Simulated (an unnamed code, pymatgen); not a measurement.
# Lattice constants of FeSe₂: measured and computed

FeSe₂ in the orthorhombic space group Pnnm; a = 4.804 Å, b = 5.781 Å and c = 3.582 Å, as measured (doi:10.3390/cryst8070289). The cell and the atoms were relaxed at zero pressure with six functionals in the unnamed code.

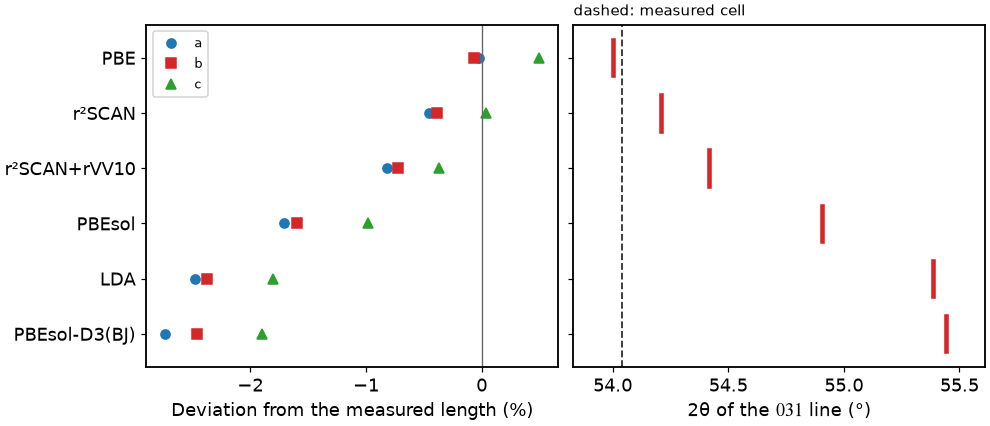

The volume deviates by −6.9 % with PBEsol-D3(BJ), the smallest cell, to +0.4 % with PBE, the largest. LDA, PBEsol and PBE follow in their usual order: LDA binds most strongly, PBE least. The dispersion correction in PBEsol-D3(BJ) makes the cell's volume 2.8 % smaller than with PBEsol alone. In a powder pattern that matters: with Cu Kα radiation (1.5418 Å) the (031) line stands at 54.04° for the measured cell and between 54.00° and 55.44° for the computed ones. The computed cells leave out thermal expansion and zero-point motion, which usually make a real cell slightly larger; the temperature of the measurement isn't recorded.

| functional | a (Å) | b (Å) | c (Å) | volume (%) |
| --- | --- | --- | --- | --- |
| measured | 4.804 | 5.781 | 3.582 |  |
| PBEsol-D3(BJ) | 4.673 | 5.639 | 3.514 | −6.9 |
| LDA | 4.685 | 5.644 | 3.517 | −6.5 |
| PBEsol | 4.722 | 5.689 | 3.546 | −4.2 |
| r²SCAN+rVV10 | 4.765 | 5.739 | 3.569 | −1.9 |
| r²SCAN | 4.782 | 5.759 | 3.583 | −0.8 |
| PBE | 4.803 | 5.777 | 3.600 | +0.4 |

Run times and hardware (FeSe2), all on 4 threads of AMD EPYC 9R45 (Zen 5), shared host:

| program | run | level | atoms | k-mesh | cutoff | wall time |
| --- | --- | --- | --- | --- | --- | --- |
| pymatgen | X-ray powder pattern | – | – | – | – | 2.6 s |
| unnamed code | cell relaxation | PBEsol, spin-polarised | 6 | 6×5×8 | 420 eV | 27 s |
| unnamed code | cell relaxation | PBE, spin-polarised | 6 | 6×5×8 | 420 eV | 22 s |
| unnamed code | cell relaxation | LDA, spin-polarised | 6 | 6×5×8 | 420 eV | 26 s |
| unnamed code | cell relaxation | r2SCAN, spin-polarised | 6 | 6×5×8 | 500 eV | 58 s |
| unnamed code | cell relaxation | r2SCAN+rVV10, spin-polarised | 6 | 6×5×8 | 500 eV | 74 s |
| unnamed code | cell relaxation | PBEsol-D3(BJ), spin-polarised | 6 | 6×5×8 | 420 eV | 28 s |
